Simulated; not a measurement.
# ε₂ of GaS: PBE, r²SCAN and LDA compared

GaS in the hexagonal space group P6₃/mmc; a = 3.585 Å and c = 15.500 Å. The same cell was run with PBE, r²SCAN and LDA on 9 × 9 × 2 k-points, from independent transitions between the bands. The plot shows ε₂ for a field along the optic axis.

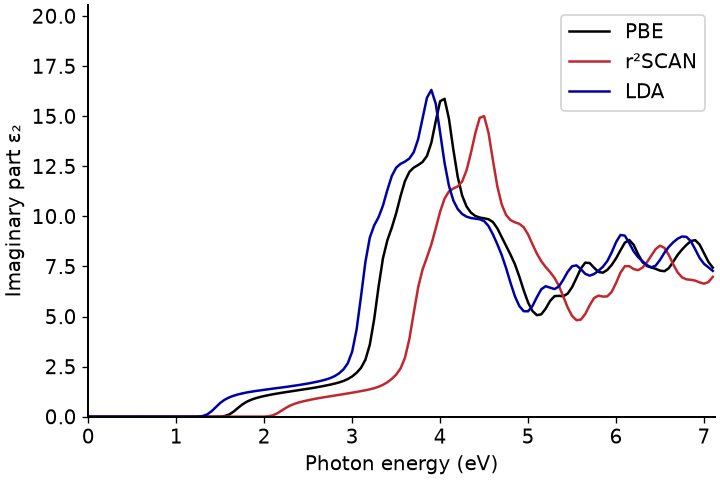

| functional | smallest vertical gap (eV) | ε∞, field along the optic axis | one peak of ε₂ (eV) |
| --- | --- | --- | --- |
| PBE | 1.64 | 7.64 | 4.0 |
| r²SCAN | 2.15 | 6.75 | 4.5 |
| LDA | 1.40 | 8.17 | 3.9 |

r²SCAN opens the widest vertical gap, 2.15 eV, 0.75 eV more than LDA, and has the lowest ε∞. Moved up by 0.60 eV, the curve of LDA stays within 11 % of the tallest peak from that of r²SCAN. Small bumps can be left over from the k-mesh. The attraction between electron and hole is left out; it would move strength to lower energies. Local fields are left out. All of these functionals as a rule give too small a gap.

Values given without a source come from calculations.

Run times and hardware (SCF and optical response, GaS, 8 atoms, k-mesh 7×7×2, dense mesh 9×9×2), all on 4 threads of Arm Neoverse V1, shared host:

| level | cutoff | wall time |
| --- | --- | --- |
| PBE | 420 eV | 2.6 min |
| LDA | 420 eV | 2.6 min |
| r2SCAN | 500 eV | 3.1 min |
